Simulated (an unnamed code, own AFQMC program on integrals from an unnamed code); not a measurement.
**NH (singlet): quantum Monte Carlo beside coupled cluster at distance N1–H2 = 1.691 Å, cc-pVDZ**

How near does AFQMC come to the top of the ladder for NH (singlet)?

The runs use the unnamed code, Gaussian basis, and an in-house AFQMC program on its integrals; all values are calculated; cc-pVDZ, frozen cores.

To be run: Full CI; PBE (unrestricted); r2SCAN (unrestricted); PBE0 (unrestricted); B3LYP (unrestricted); wB97M-V (unrestricted); B2PLYP (unrestricted); CCSD(T) on RHF; Full CI in the symmetry of the determinant; Full CI; CCSDT(Q) on RHF; CCSDTQ on RHF; Phaseless AFQMC, CISD trial on RHF; UHF; CCSD(T) on UHF; Full CI; Full CI (triplet); CCSDT(Q) on UHF; CCSDTQ on UHF; Phaseless AFQMC, CISD trial on UHF; Phaseless AFQMC, CID trial on UHF.

6 further runs of the same task are left out: 1 for a known fault of the program, 5 that didn't finish.

### 1 The system

The geometry derives from a PBE0/def2-TZVP stationary point (not a proven minimum). One bond is set to the value named and the two fragments are kept rigid.

2 atoms, charge 0, spin multiplicity 1.

Atoms are counted from 1 here; the program's logs count them from 0.

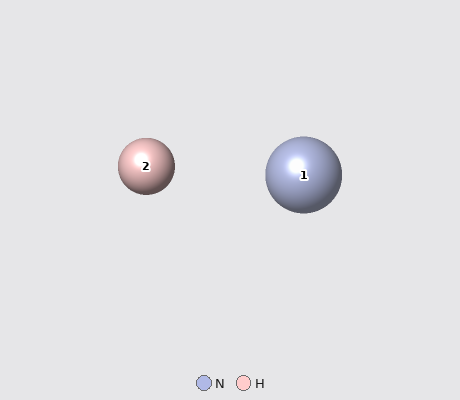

The geometry (nitrogen light blue, hydrogen pink); atoms are numbered from 1 in the order of the file.

As a file:

```
N     0.00000    0.00000    0.00000
H     0.00000    0.00000    1.69100
```

### 2 Full CI

in.yaml reads:

```yaml
crystal:
  periodic: [false, false, false]
  atoms:
    - {symbol: N, position_ang: [0.000000, 0.000000, 0.000000]}
    - {symbol: H, position_ang: [0.000000, 0.000000, 1.691000]}
basis:
  gaussian: {orbitals: cc-pVDZ}
correlation: {method: fci, electrons: outside_noble_gas}
```

Started as:

```
dft run in.yaml --threads 1 --pin off --events-out ev --progress --plain --max-ram 24576MiB --backend cuda --devices 0, --max-vram 18GiB
```

Output, cut to the lines that bear on the results:

```text
Functional definition: HF
  name "HF"
  cite "Fock, Z. Phys. 61, 126 (1930) doi:10.1007/BF01340294"
  parent pbe
[...]
306 factors; integrals over basis functions are off by at most 1.5e-7 eV
[...]
mean field -1489.54017533 eV, -54.7395917967 hartree, gradient 1.3e-6 eV, S^2 0.000000; 3 other end points of the search recorded, 0 dependent functions left out; unrestricted orbitals would lower it
unrestricted determinant -1492.32798234 eV, -54.8420418147 hartree, S^2 1.6178
1 core orbitals not correlated: weight in the atoms' cores, before any rotation towards them, 1.000 or more for the frozen orbitals, at most 0.000 for the correlated occupied ones
reference -1489.54017533 eV, -54.7395917967 hartree; 3, 3 occupied and 15, 15 virtual orbitals, 306 factors
state -1494.98371239 eV, -54.9396380939 hartree
Total energy: -1494.98371239 eV, -54.9396380939 hartree
```

Wall time 7.5 s (1 × NVIDIA H100 80GB HBM3 with 1 thread of AMD EPYC 7R13 (Zen 3), shared host); peak host memory 1.5 GiB.

From the report: 166,400 determinants, symmetry A2.

### 3 PBE (unrestricted)

in.yaml: that of step 2 with these lines changed.

```diff
@@ -7,2 +7,4 @@
   gaussian: {orbitals: cc-pVDZ}
-correlation: {method: fci, electrons: outside_noble_gas}
+magnetization: {spin_polarized: true, initial_magnetization: 0}
+hamiltonian: {xc: {name: PBE}}
+output: {orbitals: {seedname: orbitals}}
```

Started as:

```
dft run in.yaml --threads 1 --pin off --events-out ev --progress --plain --max-ram 8192MiB --backend cpu
```

Output, cut to the lines that bear on the results:

```text
Functional definition: PBE
  name "PBE"
  cite "Perdew, Burke & Ernzerhof, Phys. Rev. Lett. 77, 3865 (1996) doi:10.1103/PhysRevLett.77.3865"
  parent pbe
[...]
183 factors; integrals over basis functions are off by at most 8.6e-4 eV
[...]
mean field -1497.87558246 eV, -55.0459123589 hartree, gradient 1.7e-5 eV, S^2 1.002678; 11 other end points of the search recorded, 0 dependent functions left out
reference -1497.87559571 eV, -55.0459128457 hartree; 4, 4 occupied and 15, 15 virtual orbitals, 183 factors
Total energy: -1497.87559571 eV, -55.0459128457 hartree
```

It took 0.75 s on 1 thread of AMD EPYC 7R13 (Zen 3), shared host; peak memory 1.5 GiB.

From the report: ⟨S²⟩ of the determinant 1.003 (pure singlet: 0.00). The determinant is far from a pure spin state, so its energy mixes those of several spin states (harmless only where they are near-degenerate, as at dissociation).

### 4 r2SCAN (unrestricted)

in.yaml: that of step 3 with these lines changed.

```diff
@@ -8,3 +8,2 @@
 magnetization: {spin_polarized: true, initial_magnetization: 0}
-hamiltonian: {xc: {name: PBE}}
-output: {orbitals: {seedname: orbitals}}
+hamiltonian: {xc: {name: r2SCAN}}
```

The command is unchanged.

Output, cut to the lines that bear on the results:

```text
Functional definition: r2SCAN
  name "r2SCAN"
  cite "Furness, Kaplan, Ning, Perdew & Sun, J. Phys. Chem. Lett. 11, 8208 (2020) doi:10.1021/acs.jpclett.0c02405"
  cite "Furness, Kaplan, Ning, Perdew & Sun, J. Phys. Chem. Lett. 11, 9248 (2020) doi:10.1021/acs.jpclett.0c03077"
  parent r2scan
[...]
183 factors; integrals over basis functions are off by at most 8.6e-4 eV
[...]
mean field -1498.88592248 eV, -55.0830416696 hartree, gradient 6.5e-6 eV, S^2 1.005062; 9 other end points of the search recorded, 0 dependent functions left out
reference -1498.88592714 eV, -55.0830418409 hartree; 4, 4 occupied and 15, 15 virtual orbitals, 183 factors
Total energy: -1498.88592714 eV, -55.0830418409 hartree
```

It took 1.6 s on 1 thread of AMD EPYC 7R13 (Zen 3), shared host; peak memory 1.5 GiB.

From the report: ⟨S²⟩ of the determinant 1.005 (pure singlet: 0.00). The determinant is far from a pure spin state, so its energy mixes those of several spin states (harmless only where they are near-degenerate, as at dissociation).

### 5 PBE0 (unrestricted)

in.yaml: that of step 4 with these lines changed.

```diff
@@ -8,2 +8,3 @@
 magnetization: {spin_polarized: true, initial_magnetization: 0}
-hamiltonian: {xc: {name: r2SCAN}}
+hamiltonian: {xc: {name: PBE0}}
+output: {orbitals: {seedname: orbitals}}
```

Launched as before.

Output, cut to the lines that bear on the results:

```text
Functional definition: PBE0
  name "PBE0"
  cite "Adamo & Barone, J. Chem. Phys. 110, 6158 (1999) doi:10.1063/1.478522"
  cite "Perdew, Burke & Ernzerhof, Phys. Rev. Lett. 77, 3865 (1996) doi:10.1103/PhysRevLett.77.3865"
  parent pbe
[...]
183 factors; integrals over basis functions are off by at most 8.6e-4 eV
[...]
mean field -1497.79416622 eV, -55.0429203672 hartree, gradient 1.1e-5 eV, S^2 1.003535; 5 other end points of the search recorded, 0 dependent functions left out
reference -1497.79417621 eV, -55.0429207345 hartree; 4, 4 occupied and 15, 15 virtual orbitals, 183 factors
Total energy: -1497.79417621 eV, -55.0429207345 hartree
```

Run time: 0.42 s. Hardware: 1 thread of AMD EPYC 7R13 (Zen 3), shared host; peak memory 1.5 GiB.

From the report: ⟨S²⟩ of the determinant 1.004 (pure singlet: 0.00). The determinant is far from a pure spin state, so its energy mixes those of several spin states (harmless only where they are near-degenerate, as at dissociation).

### 6 B3LYP (unrestricted)

in.yaml: that of step 5 with these lines changed.

```diff
@@ -8,3 +8,2 @@
 magnetization: {spin_polarized: true, initial_magnetization: 0}
-hamiltonian: {xc: {name: PBE0}}
-output: {orbitals: {seedname: orbitals}}
+hamiltonian: {xc: {name: B3LYP}}
```

Launched as before.

Output, cut to the lines that bear on the results:

```text
Functional definition: B3LYP
  name "B3LYP"
  cite "Stephens, Devlin, Chabalowski & Frisch, J. Phys. Chem. 98, 11623 (1994) doi:10.1021/j100096a001"
  cite "Becke, Phys. Rev. A 38, 3098 (1988) doi:10.1103/PhysRevA.38.3098"
  cite "Lee, Yang & Parr, Phys. Rev. B 37, 785 (1988) doi:10.1103/PhysRevB.37.785"
  cite "Vosko, Wilk & Nusair, Can. J. Phys. 58, 1200 (1980) doi:10.1139/p80-159"
[...]
183 factors; integrals over basis functions are off by at most 8.6e-4 eV
[...]
mean field -1499.69499901 eV, -55.1127746837 hartree, gradient 2.2e-5 eV, S^2 1.002848; 4 other end points of the search recorded, 0 dependent functions left out
reference -1499.69511191 eV, -55.1127788327 hartree; 4, 4 occupied and 15, 15 virtual orbitals, 183 factors
Total energy: -1499.69511191 eV, -55.1127788327 hartree
```

It took 0.39 s on 1 thread of AMD EPYC 7R13 (Zen 3), shared host; peak memory 1.5 GiB.

From the report: ⟨S²⟩ of the determinant 1.003 (pure singlet: 0.00). The determinant is far from a pure spin state, so its energy mixes those of several spin states (harmless only where they are near-degenerate, as at dissociation).

### 7 wB97M-V (unrestricted)

in.yaml: that of step 6 with these lines changed.

```diff
@@ -8,2 +8,3 @@
 magnetization: {spin_polarized: true, initial_magnetization: 0}
-hamiltonian: {xc: {name: B3LYP}}
+hamiltonian: {xc: {name: wB97M-V}}
+output: {orbitals: {seedname: orbitals}}
```

The command is unchanged.

Output, cut to the lines that bear on the results:

```text
Functional definition: wB97M-V
  name "wB97M-V"
  cite "Mardirossian & Head-Gordon, J. Chem. Phys. 144, 214110 (2016) doi:10.1063/1.4952647"
  cite "Becke, J. Chem. Phys. 107, 8554 (1997) doi:10.1063/1.475007"
  cite "Vydrov & Van Voorhis, J. Chem. Phys. 133, 244103 (2010) doi:10.1063/1.3521275"
  # Of w^i u^j: cxij and so on, Table III.
[...]
  gx(w, u) = 1 - cx + cx01*u + cx10*w
[...]
183 factors; integrals over basis functions are off by at most 8.6e-4 eV
50 factors; integrals over basis functions are off by at most 1.8e-5 eV
[...]
mean field -1498.62289942 eV, -55.0733757507 hartree, gradient 2.5e-5 eV, S^2 1.001602; 4 other end points of the search recorded, 0 dependent functions left out
reference -1498.62291788 eV, -55.0733764290 hartree; 4, 4 occupied and 15, 15 virtual orbitals, 183 factors
Total energy: -1498.62291788 eV, -55.0733764290 hartree
```

Run time: 1.1 s. Hardware: 1 thread of AMD EPYC 7R13 (Zen 3), shared host; peak memory 1.5 GiB.

From the report: ⟨S²⟩ of the determinant 1.002 (pure singlet: 0.00). The determinant is far from a pure spin state, so its energy mixes those of several spin states (harmless only where they are near-degenerate, as at dissociation).

### 8 B2PLYP (unrestricted)

in.yaml: that of step 7 with these lines changed.

```diff
@@ -8,3 +8,3 @@
 magnetization: {spin_polarized: true, initial_magnetization: 0}
-hamiltonian: {xc: {name: wB97M-V}}
-output: {orbitals: {seedname: orbitals}}
+hamiltonian: {xc: {name: B2PLYP}}
+correlation: {electrons: outside_noble_gas}
```

Same command.

Output, cut to the lines that bear on the results:

```text
Functional definition: B2PLYP
  name "B2PLYP"
  cite "Grimme, J. Chem. Phys. 124, 034108 (2006) doi:10.1063/1.2148954"
  cite "Becke, Phys. Rev. A 38, 3098 (1988) doi:10.1103/PhysRevA.38.3098"
  cite "Lee, Yang & Parr, Phys. Rev. B 37, 785 (1988) doi:10.1103/PhysRevB.37.785"
[...]
183 factors; integrals over basis functions are off by at most 8.6e-4 eV
[...]
mean field -1497.05405359 eV, -55.0157217299 hartree, gradient 9.0e-6 eV, S^2 1.292873; 9 other end points of the search recorded, 0 dependent functions left out
1 core orbitals not correlated: weight in the atoms' cores, before any rotation towards them, 1.000 or more for the frozen orbitals, at most 0.000 for the correlated occupied ones
reference -1497.05412914 eV, -55.0157245061 hartree; 3, 3 occupied and 15, 15 virtual orbitals, 183 factors
second order -3.37764258 eV of doubles, -0.00000000 eV of singles
Total energy: -1497.96609264 eV, -55.0492385465 hartree
```

Wall time 0.57 s (1 thread of AMD EPYC 7R13 (Zen 3), shared host); peak memory 1.5 GiB.

From the report: ⟨S²⟩ of the determinant 1.293 (pure singlet: 0.00). The determinant is far from a pure spin state, so its energy mixes those of several spin states (harmless only where they are near-degenerate, as at dissociation).

### 9 CCSD(T) on RHF

in.yaml reads:

```yaml
crystal:
  periodic: [false, false, false]
  atoms:
    - {symbol: N, position_ang: [0.000000, 0.000000, 0.000000]}
    - {symbol: H, position_ang: [0.000000, 0.000000, 1.691000]}
basis:
  gaussian: {orbitals: cc-pVDZ}
magnetization: {spin_polarized: false}
correlation: {method: ccsd_t, electrons: outside_noble_gas, hamiltonian_folder: ham}
```

Started as:

```
dft run in.yaml --threads 1 --pin off --events-out ev --progress --plain --max-ram 24576MiB --backend cuda --devices 0, --max-vram 18GiB
```

Output, cut to the lines that bear on the results:

```text
Functional definition: HF
  name "HF"
  cite "Fock, Z. Phys. 61, 126 (1930) doi:10.1007/BF01340294"
  parent pbe
[...]
183 factors; integrals over basis functions are off by at most 8.6e-4 eV
[...]
mean field -1489.54017761 eV, -54.7395918805 hartree, gradient 1.4e-6 eV, S^2 0.000000; 3 other end points of the search recorded, 0 dependent functions left out; unrestricted orbitals would lower it
[...]
reference -1489.54017761 eV, -54.7395918805 hartree; 3, 3 occupied and 15, 15 virtual orbitals, 183 factors
second order -3.74596126 eV of doubles, -0.00000000 eV of singles
cycle   1  -4.32324940 eV  change   -5.8e-1 eV  update   7.8e-2
[...]
cycle  14  -4.94522848 eV  change   -7.6e-7 eV  update   3.7e-7
perturbative correction -0.27895619 eV, -0.0102514510 hartree
Total energy: -1494.76436228 eV, -54.9315771263 hartree
```

Wall time 6 s (1 × NVIDIA H100 80GB HBM3 with 1 thread of AMD EPYC 7R13 (Zen 3), shared host); peak host memory 1.5 GiB.

From the report: correlation -5.2242 eV; T1 0.017; largest double amplitude 0.40.

This run also writes the integrals to the folder ham.

### 10 Full CI in the symmetry of the determinant

in.yaml reads:

```yaml
crystal:
  periodic: [false, false, false]
  atoms:
    - {symbol: N, position_ang: [0.000000, 0.000000, 0.000000]}
    - {symbol: H, position_ang: [0.000000, 0.000000, 1.691000]}
basis:
  gaussian: {orbitals: cc-pVDZ, occupation: {up: {"A1": 3, "B1": 1}, down: {"A1": 3, "B1": 1}}}
correlation: {method: fci, electrons: outside_noble_gas}
```

Launched as before.

Output, cut to the lines that bear on the results:

```text
Functional definition: HF
  name "HF"
  cite "Fock, Z. Phys. 61, 126 (1930) doi:10.1007/BF01340294"
  parent pbe
[...]
306 factors; integrals over basis functions are off by at most 1.5e-7 eV
[...]
mean field -1489.54017533 eV, -54.7395917967 hartree, gradient 3.1e-6 eV, S^2 0.000000; 0 other end points of the search recorded, 0 dependent functions left out; unrestricted orbitals would lower it
[...]
unrestricted determinant -1492.32798234 eV, -54.8420418147 hartree, S^2 1.6178
1 core orbitals not correlated: weight in the atoms' cores, before any rotation towards them, 1.000 or more for the frozen orbitals, at most 0.000 for the correlated occupied ones
reference -1489.54017533 eV, -54.7395917967 hartree; 3, 3 occupied and 15, 15 virtual orbitals, 306 factors
state -1494.98371165 eV, -54.9396380668 hartree
Total energy: -1494.98371165 eV, -54.9396380668 hartree
```

Wall time 6.5 s (1 × NVIDIA H100 80GB HBM3 with 1 thread of AMD EPYC 7R13 (Zen 3), shared host); peak host memory 1.5 GiB.

From the report: 166,656 determinants, symmetry A1.

### 11 Full CI

in.yaml reads:

```yaml
hamiltonian:
  integrals:
    folder: ../ham
correlation: {method: fci}
```

The command is unchanged.

Output:

```text
Functional definition: HF
  name "HF"
  cite "Fock, Z. Phys. 61, 126 (1930) doi:10.1007/BF01340294"
  parent pbe
  exchange = exact_x
  correlation = 0
reference -1489.54017761 eV, -54.7395918805 hartree; 3, 3 occupied and 15, 15 virtual orbitals, 183 factors
state -1494.98370997 eV, -54.9396380049 hartree
Total energy: -1494.98370997 eV, -54.9396380049 hartree
```

It took 5.5 s on 1 × NVIDIA H100 80GB HBM3 with 1 thread of AMD EPYC 7R13 (Zen 3), shared host; peak host memory 1.5 GiB.

From the report: 166,400 determinants.

### 12 CCSDT(Q) on RHF

in.yaml reads:

```yaml
crystal:
  periodic: [false, false, false]
  atoms:
    - {symbol: N, position_ang: [0.000000, 0.000000, 0.000000]}
    - {symbol: H, position_ang: [0.000000, 0.000000, 1.691000]}
basis:
  gaussian: {orbitals: cc-pVDZ}
magnetization: {spin_polarized: false}
correlation: {method: ccsdt_q, electrons: outside_noble_gas}
```

Same command.

Output, cut to the lines that bear on the results:

```text
Functional definition: HF
  name "HF"
  cite "Fock, Z. Phys. 61, 126 (1930) doi:10.1007/BF01340294"
  parent pbe
[...]
306 factors; integrals over basis functions are off by at most 1.5e-7 eV
[...]
mean field -1489.54017533 eV, -54.7395917967 hartree, gradient 1.3e-6 eV, S^2 0.000000; 3 other end points of the search recorded, 0 dependent functions left out; unrestricted orbitals would lower it
[...]
unrestricted determinant -1492.32798234 eV, -54.8420418147 hartree, S^2 1.6178
[...]
reference -1489.54017533 eV, -54.7395917967 hartree; 3, 3 occupied and 15, 15 virtual orbitals, 306 factors
second order -3.74597874 eV of doubles, -0.00000000 eV of singles
cycle   1  -4.32325690 eV  change   -5.8e-1 eV  update   8.1e-2
[...]
cycle  23  -5.42395000 eV  change   -4.3e-7 eV  update   9.7e-8
perturbative correction -0.02678950 eV, -0.0009844958 hartree
WARN: these amplitudes may be one of several solutions (largest doubles amplitude 0.96, level shift 0.00 eV)
Total energy: -1494.99091482 eV, -54.9399027784 hartree
```

Wall time 3.1 s (1 × NVIDIA H100 80GB HBM3 with 1 thread of AMD EPYC 7R13 (Zen 3), shared host); peak host memory 1.5 GiB.

From the report: correlation -5.4507 eV; T1 0.017; largest double amplitude 0.96. The report flags that the cluster equations may have other roots.

### 13 CCSDTQ on RHF

in.yaml: that of step 12 with these lines changed.

```diff
@@ -8,2 +8,2 @@
 magnetization: {spin_polarized: false}
-correlation: {method: ccsdt_q, electrons: outside_noble_gas}
+correlation: {method: ccsdtq, electrons: outside_noble_gas}
```

The command is unchanged.

Output, cut to the lines that bear on the results:

```text
Functional definition: HF
  name "HF"
  cite "Fock, Z. Phys. 61, 126 (1930) doi:10.1007/BF01340294"
  parent pbe
[...]
306 factors; integrals over basis functions are off by at most 1.5e-7 eV
[...]
mean field -1489.54017533 eV, -54.7395917967 hartree, gradient 1.3e-6 eV, S^2 0.000000; 3 other end points of the search recorded, 0 dependent functions left out; unrestricted orbitals would lower it
[...]
unrestricted determinant -1492.32798234 eV, -54.8420418147 hartree, S^2 1.6178
[...]
reference -1489.54017533 eV, -54.7395917967 hartree; 3, 3 occupied and 15, 15 virtual orbitals, 306 factors
second order -3.74597874 eV of doubles, -0.00000000 eV of singles
cycle   1  -4.32325665 eV  change   -5.8e-1 eV  update   8.1e-2
[...]
cycle  24  -5.44149356 eV  change    9.2e-8 eV  update   1.8e-7
WARN: these amplitudes may be one of several solutions (largest doubles amplitude 0.97, level shift 0.00 eV)
Total energy: -1494.98166888 eV, -54.9395629965 hartree
```

Run time: 9 s. Hardware: 1 × NVIDIA H100 80GB HBM3 with 1 thread of AMD EPYC 7R13 (Zen 3), shared host; peak host memory 1.5 GiB.

From the report: correlation -5.4415 eV; T1 0.017; largest double amplitude 0.97. The report flags that the cluster equations may have other roots.

[end of part 1 of 3]
